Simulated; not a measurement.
SrMn2As2, space group P-3m1: site moment.

Level of theory: PBE; plane-wave spin-polarised DFT, collinear, default PAW files, self-consistent single point. Settings: cutoff 420 eV, 12×12×3 k-mesh, Fermi-Dirac occupations, smearing width 0.1 eV, search for lower states off, initial order antiferro q=(0,0,1/2) +--+, supercell matrix ([1, 0, 0], [0, 1, 0], [0, 0, 2]), start orbitals atoms, starting moments 0 0 3.5 -3.5 -3.5 3.5 0 0 0 0 μB. Functional: PBE. The state is antiferromagnetic and need not be the lowest. The cell is a computed entry of a database, at its computed volume; whether it is the phase that this substance takes at low temperature was not checked, so the results belong to this structure alone. The program's own search for lower states was off in the run that this rests on.

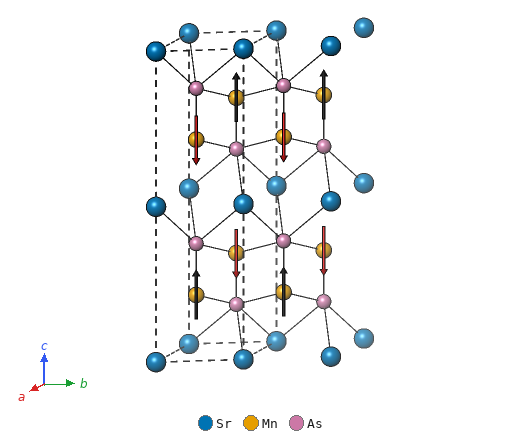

Site moment as arrows, the longest 3.31 μB. Up and down stand for the sign. Arrows give size and sign along the axis of quantisation, drawn up and down the page. The two directions have two colours. Bonds to atoms that aren't drawn are left out. 1×2×1 cells are drawn. Some periodic images of atoms are drawn too.

**Question.** Read off the main features.

Of the site moment by atom, the largest in size is 3.31 μB, on Mn3. Opposed moments of equal size cancel, so the cell has no net moment. Symmetry leaves 3 kinds of site among the 10 atoms, and equivalent atoms carry values of equal size.

Site moment by atom:

| atom | site moment (μB) |
| --- | --- |
| Sr1 | 0.01 |
| Sr2 | -0.01 |
| Mn3 | 3.31 |
| Mn4 | -3.31 |
| Mn5 | -3.31 |
| Mn6 | 3.31 |
| As7 | 0.02 |
| As8 | -0.02 |
| As9 | -0.02 |
| As10 | 0.02 |

Run time: 13 s on 4 threads of Arm Neoverse V2, shared host (SCF, PBE, spin-polarised, SrMn2As2, 10 atoms, k-mesh 12×12×3, cutoff 420 eV).

[Hosts, paths, dates, database ids (printed as entryN), source tags and the programs' standing remarks are cut or masked in the printed files.]

[Where a cell is said to come from a database of computed structures, the database is the Materials Project.]
